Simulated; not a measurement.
# CHClGa+ (triplet): correlated methods under varied settings

Aim: run CHClGa+ (triplet) at one geometry under a spread of methods and options, and see what each costs and gives.

Method: the settings change from run to run; program: unnamed code, Gaussian basis.

23 further runs of the same task are left out: 13 that didn't finish, 10 set aside as unsound or not needed.

### Step 1. The geometry

The geometry is a PBE0/def2-TZVP stationary point (not a proven minimum) of the parent state, kept for this charge and spin. No spin-orbit coupling is included. The filled d shell of Ga may be among the frozen orbitals whatever the setting's name suggests; the logs give the count.

4 atoms, charge 1, spin multiplicity 3.

Atoms are counted from 1 here; the program's logs count them from 0.

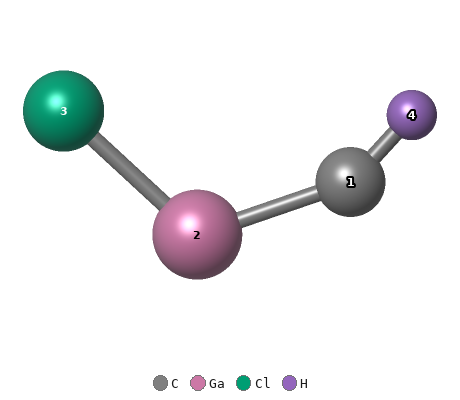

The structure; carbon grey, gallium pink, chlorine teal, hydrogen purple; atoms are numbered from 1 in the order of the file.

### Step 2. HF/cc-pVDZ

Input file in.yaml:

```yaml
crystal:
  periodic: [false, false, false]
  atoms:
    - {symbol: C, position_ang: [0.000000, -0.932795, 1.886850]}
    - {symbol: Ga, position_ang: [0.000000, 0.371055, 0.454194]}
    - {symbol: Cl, position_ang: [0.000000, -0.357987, -1.596247]}
    - {symbol: H, position_ang: [0.000000, -1.960282, 2.243752]}
basis:
  gaussian: {orbitals: cc-pVDZ}
total_charge: 1
magnetization: {spin_polarized: false, initial_magnetization: 2}
hamiltonian: {xc: hf}
output: {orbitals: {seedname: orbitals}}
```

The run is started by

```
dft run in.yaml --threads 1 --pin off --events-out ev --progress --plain --max-ram 2393MiB
```

The program printed:

```text
Functional definition: HF
  name "HF"
  cite "Fock, Z. Phys. 61, 126 (1930) doi:10.1007/BF01340294"
  parent pbe
  exchange = exact_x
  correlation = 0
695 factors; integrals over basis functions are off by at most 6.3e-4 eV
mean field evaluation 1: about -65870.7442 eV, gradient 2.5e1 eV
mean field evaluation 2: about -65870.7802 eV, gradient 2.5e1 eV
mean field evaluation 4: about -65873.3355 eV, gradient 2.4e0 eV
mean field evaluation 8: about -65873.3835 eV, gradient 5.4e-1 eV
mean field evaluation 16: about -65817.1648 eV, gradient 1.6e2 eV
mean field evaluation 32: about -65872.4888 eV, gradient 4.7e-3 eV
mean field evaluation 64: about -65872.4649 eV, gradient 4.5e-4 eV
mean field evaluation 96: about -65873.3884 eV, gradient 4.5e-5 eV
mean field -65873.38837515 eV, -2420.8023722005 hartree, gradient 4.5e-5 eV, S^2 2.000000; 3 other end points of the search recorded, 0 dependent functions left out
reference -65873.38837515 eV, -2420.8023722005 hartree; 28, 26 occupied and 36, 38 virtual orbitals, 695 factors
Total energy: -65873.38837515 eV, -2420.8023722005 hartree
```

Run time: 3.5 s. Hardware: 1 thread of Arm Neoverse V2, shared host.

### Step 3. CISDT/STO-3G

Changes to in.yaml since step 2:

```diff
@@ -8,6 +8,6 @@
 basis:
-  gaussian: {orbitals: cc-pVDZ}
+  gaussian: {orbitals: STO-3G, point_charges: [{charge: 1.00, position_ang: [3.061, -0.522, -0.355]}]}
 total_charge: 1
 magnetization: {spin_polarized: false, initial_magnetization: 2}
-hamiltonian: {xc: hf}
-output: {orbitals: {seedname: orbitals}}
+correlation: {active_space: {ras: {orbitals: [11, 2, 5], electrons: 24, max_holes: 3, max_particles: 3}, fixed_orbitals: true}}
+output: {forces: true}
```

The command is unchanged.

The program printed, shortened:

```text
Functional definition: HF
  name "HF"
  cite "Fock, Z. Phys. 61, 126 (1930) doi:10.1007/BF01340294"
  parent pbe
[...]
349 factors; integrals over basis functions are off by at most 6.1e-5 eV
[...]
mean field -65117.28156192 eV, -2393.0159593219 hartree, gradient 2.6e-6 eV, S^2 2.000000; 17 other end points of the search recorded, 0 dependent functions left out
reference -65117.28156192 eV, -2393.0159593219 hartree; 28, 26 occupied and 5, 7 virtual orbitals, 349 factors
state -65121.42024811 eV, -2393.1680532338 hartree
[...]
Total energy: -65121.42024811 eV, -2393.1680532338 hartree
Atom 0 at     0.000000    -0.932795     1.886850 Å, force    -0.128912     2.369107     0.168062 eV/Å
Atom 1 at     0.000000     0.371055     0.454194 Å, force    -0.820128    -0.683270     0.381636 eV/Å
Atom 2 at     0.000000    -0.357987    -1.596247 Å, force    -0.003661     0.072595     0.036763 eV/Å
Atom 3 at     0.000000    -1.960282     2.243752 Å, force    -0.070782    -1.569520    -0.216633 eV/Å
Dipole moment:    -0.204594    -0.083873     0.870191 e Å
```

Run time: 24 s. Hardware: 1 thread of Arm Neoverse V2, shared host.

From the report: 507,644 determinants.

### Step 4. MRCISD+Q(relaxed)(4,3)/STO-3G

Input file in.yaml:

```yaml
crystal:
  periodic: [false, false, false]
  atoms:
    - {symbol: C, position_ang: [0.000000, -0.932795, 1.886850]}
    - {symbol: Ga, position_ang: [0.000000, 0.371055, 0.454194]}
    - {symbol: Cl, position_ang: [0.000000, -0.357987, -1.596247]}
    - {symbol: H, position_ang: [0.000000, -1.960282, 2.243752]}
basis:
  gaussian: {orbitals: STO-3G}
total_charge: 1
magnetization: {spin_polarized: false, initial_magnetization: 2}
correlation: {method: fic_mrcisd_q_relaxed, electrons: outside_noble_gas, active_space: {window: {electrons: 4, orbitals: 3}}}
```

The command is unchanged.

The program printed:

```text
Functional definition: HF
  name "HF"
  cite "Fock, Z. Phys. 61, 126 (1930) doi:10.1007/BF01340294"
  parent pbe
  exchange = exact_x
  correlation = 0
349 factors; integrals over basis functions are off by at most 6.1e-5 eV
mean field evaluation 1: about -65113.3839 eV, gradient 3.1e1 eV
mean field evaluation 2: about -65113.4038 eV, gradient 3.1e1 eV
mean field evaluation 4: about -65118.8497 eV, gradient 9.7e0 eV
mean field evaluation 8: about -65120.4245 eV, gradient 1.5e0 eV
mean field evaluation 16: about -65120.4683 eV, gradient 2.7e-3 eV
mean field evaluation 32: about -65121.2755 eV, gradient 1.6e-2 eV
mean field evaluation 64: about -65120.9481 eV, gradient 3.2e-1 eV
mean field evaluation 96: about -65120.9833 eV, gradient 3.0e-6 eV
mean field evaluation 128: about -65121.1305 eV, gradient 3.8e0 eV
mean field evaluation 160: about -65121.2755 eV, gradient 1.8e-3 eV
mean field evaluation 192: about -65121.2993 eV, gradient 2.9e-2 eV
mean field evaluation 224: about -65121.2986 eV, gradient 1.0e-1 eV
mean field evaluation 256: about -65119.4037 eV, gradient 1.3e1 eV
mean field evaluation 288: about -65121.2868 eV, gradient 6.7e-2 eV
mean field evaluation 320: about -65121.2755 eV, gradient 1.9e-6 eV
mean field -65121.29930620 eV, -2393.1636087008 hartree, gradient 2.9e-6 eV, S^2 2.000000; 19 other end points of the search recorded, 0 dependent functions left out
reference -65121.28385204 eV, -2393.1630407710 hartree; 28, 26 occupied and 5, 7 virtual orbitals, 349 factors
state -65121.29930620 eV, -2393.1636087008 hartree
contracted CI cycle   1: correlation 0.00000000 eV, 0.0000000000 hartree, residual 9.03e0 eV
contracted CI cycle   2: correlation -2.23636427 eV, -0.0821848710 hartree, residual 2.52e0 eV
contracted CI cycle   3: correlation -2.52638584 eV, -0.0928429671 hartree, residual 1.35e0 eV
contracted CI cycle   4: correlation -2.62880553 eV, -0.0966068213 hartree, residual 1.05e0 eV
contracted CI cycle   5: correlation -2.70289780 eV, -0.0993296620 hartree, residual 9.27e-1 eV
contracted CI cycle   6: correlation -2.76076768 eV, -0.1014563408 hartree, residual 7.39e-1 eV
contracted CI cycle   7: correlation -2.79274749 eV, -0.1026315771 hartree, residual 5.40e-1 eV
contracted CI cycle   8: correlation -2.80747778 eV, -0.1031729056 hartree, residual 3.59e-1 eV
contracted CI cycle   9: correlation -2.81420152 eV, -0.1034199984 hartree, residual 2.16e-1 eV
contracted CI cycle  10: correlation -2.81658133 eV, -0.1035074547 hartree, residual 1.41e-1 eV
contracted CI cycle  11: correlation -2.81758390 eV, -0.1035442985 hartree, residual 9.68e-2 eV
contracted CI cycle  12: correlation -2.81803113 eV, -0.1035607341 hartree, residual 6.48e-2 eV
contracted CI cycle  13: correlation -2.81822923 eV, -0.1035680140 hartree, residual 4.10e-2 eV
contracted CI cycle  14: correlation -2.81830319 eV, -0.1035707321 hartree, residual 2.43e-2 eV
contracted CI cycle  15: correlation -2.81833268 eV, -0.1035718156 hartree, residual 1.65e-2 eV
contracted CI cycle  16: correlation -2.81834596 eV, -0.1035723037 hartree, residual 1.11e-2 eV
contracted CI cycle  17: correlation -2.81835171 eV, -0.1035725150 hartree, residual 7.79e-3 eV
contracted CI cycle  18: correlation -2.81835485 eV, -0.1035726302 hartree, residual 5.55e-3 eV
contracted CI cycle  19: correlation -2.81835634 eV, -0.1035726851 hartree, residual 3.32e-3 eV
contracted CI cycle  20: correlation -2.81835678 eV, -0.1035727013 hartree, residual 1.74e-3 eV
contracted CI cycle  21: correlation -2.81835690 eV, -0.1035727056 hartree, residual 8.56e-4 eV
contracted CI cycle  22: correlation -2.81835693 eV, -0.1035727067 hartree, residual 4.26e-4 eV
contracted CI cycle  23: correlation -2.81835694 eV, -0.1035727070 hartree, residual 2.50e-4 eV
state -65121.29930620 eV, -2393.1636087008 hartree; corrected -65125.53478097 eV, -2393.3192595278 hartree
state -65120.98423194 eV, -2393.1520299354 hartree
contracted CI cycle   1: correlation 0.00000000 eV, 0.0000000000 hartree, residual 1.00e1 eV
contracted CI cycle   2: correlation -2.68872947 eV, -0.0988089854 hartree, residual 2.63e0 eV
contracted CI cycle   3: correlation -3.02202265 eV, -0.1110572840 hartree, residual 1.36e0 eV
contracted CI cycle   4: correlation -3.10363511 eV, -0.1140564865 hartree, residual 7.63e-1 eV
contracted CI cycle   5: correlation -3.12505377 eV, -0.1148436076 hartree, residual 3.73e-1 eV
contracted CI cycle   6: correlation -3.13175963 eV, -0.1150900436 hartree, residual 2.39e-1 eV
contracted CI cycle   7: correlation -3.13481674 eV, -0.1152023904 hartree, residual 1.74e-1 eV
contracted CI cycle   8: correlation -3.13672461 eV, -0.1152725031 hartree, residual 1.20e-1 eV
contracted CI cycle   9: correlation -3.13737454 eV, -0.1152963879 hartree, residual 6.71e-2 eV
contracted CI cycle  10: correlation -3.13754188 eV, -0.1153025375 hartree, residual 3.26e-2 eV
contracted CI cycle  11: correlation -3.13758770 eV, -0.1153042213 hartree, residual 2.01e-2 eV
contracted CI cycle  12: correlation -3.13760819 eV, -0.1153049741 hartree, residual 1.37e-2 eV
contracted CI cycle  13: correlation -3.13761854 eV, -0.1153053544 hartree, residual 1.05e-2 eV
contracted CI cycle  14: correlation -3.13762439 eV, -0.1153055694 hartree, residual 6.77e-3 eV
contracted CI cycle  15: correlation -3.13762690 eV, -0.1153056618 hartree, residual 5.10e-3 eV
contracted CI cycle  16: correlation -3.13762801 eV, -0.1153057026 hartree, residual 3.07e-3 eV
contracted CI cycle  17: correlation -3.13762836 eV, -0.1153057156 hartree, residual 1.51e-3 eV
contracted CI cycle  18: correlation -3.13762847 eV, -0.1153057194 hartree, residual 8.50e-4 eV
state -65120.98423194 eV, -2393.1520299354 hartree; corrected -65124.68402274 eV, -2393.2879947393 hartree
state -65121.29930620 eV, -2393.1636087008 hartree; corrected -65125.53478097 eV, -2393.3192595278 hartree
state -65120.46709778 eV, -2393.1330256056 hartree
contracted CI cycle   1: correlation 0.00000000 eV, 0.0000000000 hartree, residual 8.67e0 eV
contracted CI cycle   2: correlation -2.04156456 eV, -0.0750261136 hartree, residual 2.07e0 eV
contracted CI cycle   3: correlation -2.22383039 eV, -0.0817242596 hartree, residual 7.88e-1 eV
contracted CI cycle   4: correlation -2.24997323 eV, -0.0826849911 hartree, residual 3.63e-1 eV
contracted CI cycle   5: correlation -2.25545127 eV, -0.0828863053 hartree, residual 1.81e-1 eV
contracted CI cycle   6: correlation -2.25700773 eV, -0.0829435043 hartree, residual 9.26e-2 eV
contracted CI cycle   7: correlation -2.25747063 eV, -0.0829605155 hartree, residual 5.95e-2 eV
contracted CI cycle   8: correlation -2.25763609 eV, -0.0829665960 hartree, residual 2.78e-2 eV
contracted CI cycle   9: correlation -2.25766823 eV, -0.0829677773 hartree, residual 1.28e-2 eV
contracted CI cycle  10: correlation -2.25767463 eV, -0.0829680123 hartree, residual 5.41e-3 eV
contracted CI cycle  11: correlation -2.25767574 eV, -0.0829680531 hartree, residual 2.30e-3 eV
contracted CI cycle  12: correlation -2.25767592 eV, -0.0829680597 hartree, residual 8.62e-4 eV
state -65120.46709778 eV, -2393.1330256056 hartree; corrected -65122.95266825 eV, -2393.2243686353 hartree
state -65121.29930620 eV, -2393.1636087008 hartree; corrected -65125.53478097 eV, -2393.3192595278 hartree
WARN: 1 active orbitals are nearly empty or full. The corrections depend on them more than the energy does, and are more stable in an active space without them
Total energy: -65125.53478097 eV, -2393.3192595278 hartree
```

Wall time 23 s (1 thread of Arm Neoverse V2, shared host).

From the report: 9 determinants; active occupations 2.00, 1.00, 1.00. The report marks this result as in doubt.

### Step 5. NEVPT4(SD)(12,8)/STO-3G

Changes to in.yaml since step 4:

```diff
@@ -8,5 +8,7 @@
 basis:
-  gaussian: {orbitals: STO-3G}
+  gaussian: {orbitals: STO-3G, fitting: {mean_field: def2-universal-jkfit}}
 total_charge: 1
 magnetization: {spin_polarized: false, initial_magnetization: 2}
-correlation: {method: fic_mrcisd_q_relaxed, electrons: outside_noble_gas, active_space: {window: {electrons: 4, orbitals: 3}}}
+hamiltonian: {pseudopotentials: {relativity: none}}
+correlation: {method: fic_nevpt4_sd, electrons: all, active_space: {window: {electrons: 12, orbitals: 8}}}
+accuracy: high
```

Same command.

The program printed, shortened:

```text
Functional definition: HF
  name "HF"
  cite "Fock, Z. Phys. 61, 126 (1930) doi:10.1007/BF01340294"
  parent pbe
[...]
487 factors; integrals over basis functions are off by at most 1.6e-2 eV
[...]
mean field -65121.31523531 eV, -2393.1641940847 hartree, gradient 9.7e-9 eV, S^2 2.000000; 19 other end points of the search recorded, 0 dependent functions left out
reference -65121.29987095 eV, -2393.1636294548 hartree; 28, 26 occupied and 5, 7 virtual orbitals, 487 factors
state -65123.30888397 eV, -2393.2374593218 hartree
state -65123.30888397 eV, -2393.2374593218 hartree; corrected -65125.75564360 eV, -2393.3273760796 hartree
state -65123.28787449 eV, -2393.2366872375 hartree
state -65123.28787449 eV, -2393.2366872375 hartree; corrected -65125.62417807 eV, -2393.3225448106 hartree
state -65123.30888397 eV, -2393.2374593218 hartree; corrected -65125.75564360 eV, -2393.3273760796 hartree
[...]
Total energy: -65125.75564360 eV, -2393.3273760796 hartree
```

Run time: 27 s. Hardware: 1 thread of Arm Neoverse V2, shared host.

From the report: 384 determinants; active occupations 2.00, 2.00, 2.00, 1.96, 1.27, 1.01, 1.00, 0.76.

### Step 6. NEVPT4(SD)(2,6)/STO-3G

Input file in.yaml:

```yaml
crystal:
  periodic: [false, false, false]
  atoms:
    - {symbol: C, position_ang: [0.000000, -0.932795, 1.886850]}
    - {symbol: Ga, position_ang: [0.000000, 0.371055, 0.454194]}
    - {symbol: Cl, position_ang: [0.000000, -0.357987, -1.596247]}
    - {symbol: H, position_ang: [0.000000, -1.960282, 2.243752]}
basis:
  gaussian: {orbitals: STO-3G}
total_charge: 1
magnetization: {spin_polarized: false, initial_magnetization: 2}
correlation: {method: fic_nevpt4_sd, electrons: valence, active_space: {window: {electrons: 2, orbitals: 6}}}
```

Same command.

The program printed, shortened:

```text
Functional definition: HF
  name "HF"
  cite "Fock, Z. Phys. 61, 126 (1930) doi:10.1007/BF01340294"
  parent pbe
[...]
349 factors; integrals over basis functions are off by at most 6.1e-5 eV
[...]
mean field -65121.29930620 eV, -2393.1636087008 hartree, gradient 2.9e-6 eV, S^2 2.000000; 19 other end points of the search recorded, 0 dependent functions left out
reference -65121.28385204 eV, -2393.1630407710 hartree; 28, 26 occupied and 5, 7 virtual orbitals, 349 factors
state -65121.29945904 eV, -2393.1636143176 hartree
state -65121.29945904 eV, -2393.1636143176 hartree; corrected -65123.78951160 eV, -2393.2551220613 hartree
state -65120.51082054 eV, -2393.1346323872 hartree
state -65120.51082054 eV, -2393.1346323872 hartree; corrected -65123.92785370 eV, -2393.2602060396 hartree
state -65120.51082054 eV, -2393.1346323872 hartree; corrected -65123.92785370 eV, -2393.2602060396 hartree
state -65120.98438648 eV, -2393.1520356146 hartree
state -65120.98438648 eV, -2393.1520356146 hartree; corrected -65123.99671161 eV, -2393.2627365212 hartree
state -65120.98438648 eV, -2393.1520356146 hartree; corrected -65123.99671161 eV, -2393.2627365212 hartree
the orbitals are reached from a further start. From the first start the search ends at -65121.29945904 eV, -2393.1636143176 hartree
WARN: 4 active orbitals are nearly empty or full. The corrections depend on them more than the energy does, and are more stable in an active space without them
WARN: the results are in doubt because another end's mean lies 0.315 eV lower, and its corrected mean 0.207 eV higher
Total energy: -65123.99671161 eV, -2393.2627365212 hartree
In doubt: another end's mean lies 0.315 eV lower, and its corrected mean 0.207 eV higher
```

Wall time 24 s (1 thread of Arm Neoverse V2, shared host).

From the report: 36 determinants; active occupations 1.00, 1.00, 0.00, 0.00, 0.00, 0.00. The program marks this result as in doubt; its last lines say why.

### Step 7. CCSD on ROHF/cc-pVDZ

Changes to in.yaml since step 6:

```diff
@@ -8,5 +8,5 @@
 basis:
-  gaussian: {orbitals: STO-3G}
+  gaussian: {orbitals: cc-pVDZ}
 total_charge: 1
 magnetization: {spin_polarized: false, initial_magnetization: 2}
-correlation: {method: fic_nevpt4_sd, electrons: valence, active_space: {window: {electrons: 2, orbitals: 6}}}
+correlation: {method: ccsd, electrons: outside_noble_gas, diis_vectors: 12}
```

The command is unchanged.

The program printed, shortened:

```text
Functional definition: HF
  name "HF"
  cite "Fock, Z. Phys. 61, 126 (1930) doi:10.1007/BF01340294"
  parent pbe
[...]
695 factors; integrals over basis functions are off by at most 6.3e-4 eV
[...]
mean field -65873.38837515 eV, -2420.8023722005 hartree, gradient 2.6e-6 eV, S^2 2.000000; 9 other end points of the search recorded, 0 dependent functions left out
[...]
determinant -65873.38837515 eV, -2420.8023722005 hartree, with singles and doubles -65881.56985239 eV, -2421.1030359434 hartree
determinant -65872.48885854 eV, -2420.7693155747 hartree, with singles and doubles -65880.14314581 eV, -2421.0506054436 hartree
determinant -65872.48877090 eV, -2420.7693123542 hartree, with singles and doubles -65880.13215531 eV, -2421.0502015500 hartree
determinant -65872.47992515 eV, -2420.7689872787 hartree, with singles and doubles -65880.22919023 eV, -2421.0537675176 hartree
determinant -65872.46485138 eV, -2420.7684333278 hartree, with singles and doubles -65880.22053144 eV, -2421.0534493132 hartree
determinant -65872.45038187 eV, -2420.7679015831 hartree, with singles and doubles -65880.36650033 eV, -2421.0588135708 hartree
20 core orbitals not correlated: weight in the atoms' cores, before any rotation towards them, 0.996 or more for the frozen orbitals, at most 0.007 for the correlated occupied ones
reference -65873.38837515 eV, -2420.8023722005 hartree; 8, 6 occupied and 36, 38 virtual orbitals, 695 factors
second order -7.11794829 eV of doubles, -0.12088387 eV of singles
cycle   1  -8.18370435 eV  change   -2.2e-3 eV  update   4.1e-3
[...]
cycle  10  -8.18766573 eV  change   -8.5e-6 eV  update   8.8e-6
Total energy: -65881.57604088 eV, -2421.1032633663 hartree
```

It took 19 s on 1 thread of Arm Neoverse V2, shared host.

From the report: correlation -8.1877 eV; T1 0.033; largest double amplitude 0.04.

### Step 8. All runs side by side

Where basis and cores are those of an earlier UCCSDT(Q)/cc-pVDZ run (-65881.8898 eV), and the state is the same kind, the miss against it is given. † marks a result that the program doubts.

```csv
level,correlated,functions,energy (eV),from UCCSDT(Q) (meV),time
HF/cc-pVDZ,,64,-65873.3884,8501.4,3.5 s
CISDT/STO-3G (beside a point charge),valence,33,-65121.4202,,24 s
"MRCISD+Q(relaxed)(4,3)/STO-3G †",outside noble gas,33,-65125.5348,,23 s
"NEVPT4(SD)(12,8)/STO-3G",all,33,-65125.7556,,27 s
"NEVPT4(SD)(2,6)/STO-3G †",valence,33,-65123.9967,,24 s
CCSD on ROHF/cc-pVDZ,outside noble gas,64,-65881.5760,313.8,19 s
```

### Step 9. What came out

```
quantity                          value
    runs                              6
quickest              HF/cc-pVDZ, 3.5 s
 slowest  NEVPT4(SD)(12,8)/STO-3G, 27 s
```

In words: Total energies in different bases, with other cores or another treatment of relativity can't be set against each other. NEVPT4(SD)(12,8)/STO-3G took 8 times as long as HF/cc-pVDZ; the jobs differ in more than the method. Hartree-Fock, CASSCF and CASCI lack dynamic correlation by design.
